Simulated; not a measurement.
# BH4+ (singlet): correlated methods under varied settings at distance B1–H3 = 1.210 Å

What do other methods and options give for BH4+ (singlet) at this geometry, and how long do they take?

Computed with an electronic-structure code, Gaussian basis. Level: the settings change from run to run.

21 further runs of the same task are left out: 1 for a mislabelled method, 15 that didn't finish, 5 set aside as unsound or not needed.

## Step 1: The geometry

The geometry derives from a PBE0/def2-TZVP stationary point (not a proven minimum). One bond is set to the value named and the two fragments are kept rigid.

5 atoms, charge 1, spin multiplicity 1.

Atoms are counted from 1 here; the program's logs count them from 0.

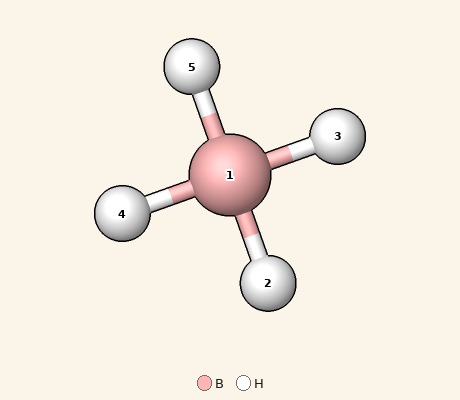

The structure; boron pink, hydrogen white; atoms are numbered from 1 in the order of the file.

## Step 2: MP2 on RHF/aug-cc-pVDZ

in.yaml reads:

```yaml
crystal:
  periodic: [false, false, false]
  atoms:
    - {symbol: B, position_ang: [0.000000, 0.000000, 0.000000]}
    - {symbol: H, position_ang: [-0.015583, 0.861426, 0.849833]}
    - {symbol: H, position_ang: [-0.021323, -0.849967, 0.861171]}
    - {symbol: H, position_ang: [0.021323, 0.849967, -0.861171]}
    - {symbol: H, position_ang: [0.015583, -0.861426, -0.849833]}
basis:
  gaussian: {orbitals: aug-cc-pVDZ}
total_charge: 1
magnetization: {spin_polarized: false}
hamiltonian: {pseudopotentials: {relativity: none}}
correlation: {method: mp2, electrons: all}
accuracy: high
```

Launch:

```
$ dft run in.yaml --threads 1 --pin off --events-out ev --progress --plain --max-ram 2393MiB
```

Log:

```text
Functional definition: HF
  name "HF"
  cite "Fock, Z. Phys. 61, 126 (1930) doi:10.1007/BF01340294"
  parent pbe
  exchange = exact_x
  correlation = 0
1162 factors; integrals over basis functions are off by at most 2.8e-9 eV
mean field evaluation 1: about -722.0794 eV, gradient 1.3e1 eV
mean field evaluation 2: about -722.0785 eV, gradient 1.3e1 eV
mean field evaluation 4: about -722.5915 eV, gradient 4.3e-1 eV
mean field evaluation 8: about -722.5923 eV, gradient 6.1e-6 eV
mean field -722.59233404 eV, -26.5547784851 hartree, gradient 1.1e-8 eV, S^2 0.000000; 0 other end points of the search recorded, 0 dependent functions left out
reference -722.59233404 eV, -26.5547784851 hartree; 4, 4 occupied and 55, 55 virtual orbitals, 1162 factors
second order -3.06973783 eV of doubles, -0.00000000 eV of singles
Total energy: -725.66207186 eV, -26.6675892695 hartree
```

Run time: 0.57 s. Hardware: 1 thread of Intel Xeon Platinum 8375C at 2.90GHz, shared host.

## Step 3: NEVPT2(4,6)/cc-pVDZ

Changes to in.yaml since step 2:

```diff
@@ -9,7 +9,5 @@
 basis:
-  gaussian: {orbitals: aug-cc-pVDZ}
+  gaussian: {orbitals: cc-pVDZ}
 total_charge: 1
-magnetization: {spin_polarized: false}
-hamiltonian: {pseudopotentials: {relativity: none}}
-correlation: {method: mp2, electrons: all}
-accuracy: high
+correlation: {method: sc_nevpt2, electrons: all, active_space: {window: {electrons: 4, orbitals: 6}}}
+output: {forces: true}
```

Same command.

Log:

```text
Functional definition: HF
  name "HF"
  cite "Fock, Z. Phys. 61, 126 (1930) doi:10.1007/BF01340294"
  parent pbe
  exchange = exact_x
  correlation = 0
305 factors; integrals over basis functions are off by at most 9.1e-4 eV
mean field evaluation 1: about -722.2028 eV, gradient 1.1e1 eV
mean field evaluation 2: about -722.2025 eV, gradient 1.1e1 eV
mean field evaluation 4: about -722.5696 eV, gradient 2.9e-1 eV
mean field evaluation 8: about -722.5701 eV, gradient 6.0e-7 eV
mean field -722.57011777 eV, -26.5539620524 hartree, gradient 7.2e-7 eV, S^2 0.000000; 0 other end points of the search recorded, 0 dependent functions left out
reference -722.57011777 eV, -26.5539620524 hartree; 4, 4 occupied and 30, 30 virtual orbitals, 305 factors
state -724.03082732 eV, -26.6076421382 hartree
state -724.03082732 eV, -26.6076421382 hartree; corrected -725.84261461 eV, -26.6742240933 hartree
the calculation of the forces begins
WARN: the results are in doubt because the forces break the atoms' symmetry
Total energy: -725.84261461 eV, -26.6742240933 hartree
Atom 0 at     0.000000     0.000000     0.000000 Å, force     0.000880    -0.048653    -0.047998 eV/Å
Atom 1 at    -0.015583     0.861426     0.849833 Å, force    -0.005639     0.311709     0.307514 eV/Å
Atom 2 at    -0.021323    -0.849967     0.861171 Å, force    -0.002845    -0.184819     0.104279 eV/Å
Atom 3 at     0.021323     0.849967    -0.861171 Å, force     0.004346     0.101831    -0.186149 eV/Å
Atom 4 at     0.015583    -0.861426    -0.849833 Å, force     0.003257    -0.180068    -0.177645 eV/Å
Dipole moment:     0.000138    -0.007642    -0.007539 e Å
In doubt: the forces break the atoms' symmetry
```

Run time: 2 s. Hardware: 1 thread of Intel Xeon Platinum 8375C at 2.90GHz, shared host.

From the report: 117 determinants; active occupations 1.96, 1.95, 0.06, 0.01, 0.01, 0.01. The program marks this result as in doubt; its last lines say why.

## Step 4: BCCD on UHF/cc-pVDZ

Changes to in.yaml since step 3:

```diff
@@ -11,3 +11,4 @@
 total_charge: 1
-correlation: {method: sc_nevpt2, electrons: all, active_space: {window: {electrons: 4, orbitals: 6}}}
-output: {forces: true}
+magnetization: {spin_polarized: true, initial_magnetization: 0}
+correlation: {method: bccd, electrons: outside_noble_gas}
+scf: {lower_state_search: off}
```

Launched as before.

Log:

```text
Functional definition: HF
  name "HF"
  cite "Fock, Z. Phys. 61, 126 (1930) doi:10.1007/BF01340294"
  parent pbe
  exchange = exact_x
  correlation = 0
these checks for a lower state are left out or cut short: stability, starts, cluster_reference, orbital_swaps, neighbouring_geometries, increment
305 factors; integrals over basis functions are off by at most 9.1e-4 eV
mean field evaluation 1: about -722.2028 eV, gradient 7.5e0 eV
mean field evaluation 2: about -722.2025 eV, gradient 7.5e0 eV
mean field evaluation 4: about -722.5698 eV, gradient 2.1e-1 eV
mean field evaluation 8: about -722.5701 eV, gradient 6.0e-7 eV
mean field -722.57011777 eV, -26.5539620524 hartree, gradient 6.0e-7 eV, S^2 0.000000; 0 other end points of the search recorded, 0 dependent functions left out
1 core orbitals not correlated: weight in the atoms' cores, before any rotation towards them, 1.000 or more for the frozen orbitals, at most 0.000 for the correlated occupied ones
reference -722.57011777 eV, -26.5539620524 hartree; 3, 3 occupied and 30, 30 virtual orbitals, 305 factors
second order -2.90416233 eV of doubles, -0.00000000 eV of singles
cycle   1  -3.41896399 eV  change   -5.1e-1 eV  update   5.1e-2
cycle   2  -3.60392822 eV  change   -1.8e-1 eV  update   1.9e-2
cycle   3  -3.61125663 eV  change   -7.3e-3 eV  update   4.1e-3
cycle   4  -3.61205560 eV  change   -8.0e-4 eV  update   1.0e-3
cycle   5  -3.61168411 eV  change    3.7e-4 eV  update   2.8e-4
cycle   6  -3.61166842 eV  change    1.6e-5 eV  update   4.4e-5
cycle   7  -3.61168765 eV  change   -1.9e-5 eV  update   9.5e-6
cycle   8  -3.61168316 eV  change    4.5e-6 eV  update   2.8e-6
Total energy: -726.18180093 eV, -26.6866889604 hartree
Checks for a lower state left out: stability, starts, cluster_reference, orbital_swaps, neighbouring_geometries, increment
```

Run time: 0.48 s. Hardware: 1 thread of Intel Xeon Platinum 8375C at 2.90GHz, shared host.

From the report: ⟨S²⟩ of the determinant 0.000 (pure singlet: 0.00); correlation -3.6117 eV; largest double amplitude 0.10.

## Step 5: HF/def2-SVP

Changes to in.yaml since step 4:

```diff
@@ -9,6 +9,6 @@
 basis:
-  gaussian: {orbitals: cc-pVDZ}
+  gaussian: {orbitals: def2-SVP}
 total_charge: 1
 magnetization: {spin_polarized: true, initial_magnetization: 0}
-correlation: {method: bccd, electrons: outside_noble_gas}
-scf: {lower_state_search: off}
+hamiltonian: {xc: hf}
+output: {forces: true, orbitals: {seedname: orbitals}}
```

Launched as before.

Log:

```text
Functional definition: HF
  name "HF"
  cite "Fock, Z. Phys. 61, 126 (1930) doi:10.1007/BF01340294"
  parent pbe
  exchange = exact_x
  correlation = 0
352 factors; integrals over basis functions are off by at most 1.3e-3 eV
mean field evaluation 1: about -721.6293 eV, gradient 7.4e0 eV
mean field evaluation 2: about -721.6290 eV, gradient 7.4e0 eV
mean field evaluation 4: about -721.9887 eV, gradient 1.9e-1 eV
mean field evaluation 8: about -721.9890 eV, gradient 2.4e-5 eV
mean field -721.98900575 eV, -26.5326065796 hartree, gradient 2.4e-5 eV, S^2 0.000000; 0 other end points of the search recorded, 0 dependent functions left out
the calculation of the forces begins
reference -721.98900575 eV, -26.5326065796 hartree; 4, 4 occupied and 30, 30 virtual orbitals, 352 factors
Total energy: -721.98900575 eV, -26.5326065796 hartree
Atom 0 at     0.000000     0.000000     0.000000 Å, force     0.000000     0.000000     0.000000 eV/Å
Atom 1 at    -0.015583     0.861426     0.849833 Å, force    -0.000109     0.006040     0.005959 eV/Å
Atom 2 at    -0.021323    -0.849967     0.861171 Å, force    -0.000149    -0.005957     0.006036 eV/Å
Atom 3 at     0.021323     0.849967    -0.861171 Å, force     0.000149     0.005957    -0.006036 eV/Å
Atom 4 at     0.015583    -0.861426    -0.849833 Å, force     0.000109    -0.006040    -0.005959 eV/Å
Dipole moment:     0.000000     0.000000     0.000000 e Å
```

Wall time 0.18 s (1 thread of Intel Xeon Platinum 8375C at 2.90GHz, shared host).

From the report: ⟨S²⟩ of the determinant 0.000 (pure singlet: 0.00).

## Step 6: CCSD on RHF/cc-pVDZ

Changes to in.yaml since step 5:

```diff
@@ -9,6 +9,6 @@
 basis:
-  gaussian: {orbitals: def2-SVP}
+  gaussian: {orbitals: cc-pVDZ}
 total_charge: 1
-magnetization: {spin_polarized: true, initial_magnetization: 0}
-hamiltonian: {xc: hf}
-output: {forces: true, orbitals: {seedname: orbitals}}
+magnetization: {spin_polarized: false}
+correlation: {method: ccsd, electrons: valence}
+output: {forces: true}
```

The command is unchanged.

Log:

```text
Functional definition: HF
  name "HF"
  cite "Fock, Z. Phys. 61, 126 (1930) doi:10.1007/BF01340294"
  parent pbe
  exchange = exact_x
  correlation = 0
305 factors; integrals over basis functions are off by at most 9.1e-4 eV
mean field evaluation 1: about -722.2028 eV, gradient 1.1e1 eV
mean field evaluation 2: about -722.2025 eV, gradient 1.1e1 eV
mean field evaluation 4: about -722.5696 eV, gradient 2.9e-1 eV
mean field evaluation 8: about -722.5701 eV, gradient 6.0e-7 eV
mean field -722.57011777 eV, -26.5539620524 hartree, gradient 7.2e-7 eV, S^2 0.000000; 0 other end points of the search recorded, 0 dependent functions left out
1 core orbitals not correlated: weight in the atoms' cores, before any rotation towards them, 1.000 or more for the frozen orbitals, at most 0.000 for the correlated occupied ones
reference -722.57011777 eV, -26.5539620524 hartree; 3, 3 occupied and 30, 30 virtual orbitals, 305 factors
second order -2.90416232 eV of doubles, -0.00000000 eV of singles
cycle   1  -3.41570072 eV  change   -5.1e-1 eV  update   5.1e-2
cycle   2  -3.60575218 eV  change   -1.9e-1 eV  update   1.9e-2
cycle   3  -3.61099956 eV  change   -5.2e-3 eV  update   3.9e-3
cycle   4  -3.61180590 eV  change   -8.1e-4 eV  update   9.7e-4
cycle   5  -3.61162742 eV  change    1.8e-4 eV  update   2.5e-4
cycle   6  -3.61163032 eV  change   -2.9e-6 eV  update   4.2e-5
cycle   7  -3.61165026 eV  change   -2.0e-5 eV  update   8.7e-6
cycle   8  -3.61164529 eV  change    5.0e-6 eV  update   2.5e-6
the calculation of the forces begins
mean field evaluation 16: about -722.5701 eV, gradient 7.2e-7 eV
Total energy: -726.18176306 eV, -26.6866875689 hartree
Atom 0 at     0.000000     0.000000     0.000000 Å, force     0.000000     0.000000    -0.000000 eV/Å
Atom 1 at    -0.015583     0.861426     0.849833 Å, force    -0.004263     0.235667     0.232495 eV/Å
Atom 2 at    -0.021323    -0.849967     0.861171 Å, force    -0.005833    -0.232530     0.235595 eV/Å
Atom 3 at     0.021323     0.849967    -0.861171 Å, force     0.005833     0.232530    -0.235595 eV/Å
Atom 4 at     0.015583    -0.861426    -0.849833 Å, force     0.004263    -0.235667    -0.232495 eV/Å
Dipole moment:     0.000000    -0.000000    -0.000000 e Å
```

Wall time 0.36 s (1 thread of Intel Xeon Platinum 8375C at 2.90GHz, shared host).

From the report: correlation -3.6116 eV; T1 0.007; largest double amplitude 0.10.

(Continued in part 2 of 2.)
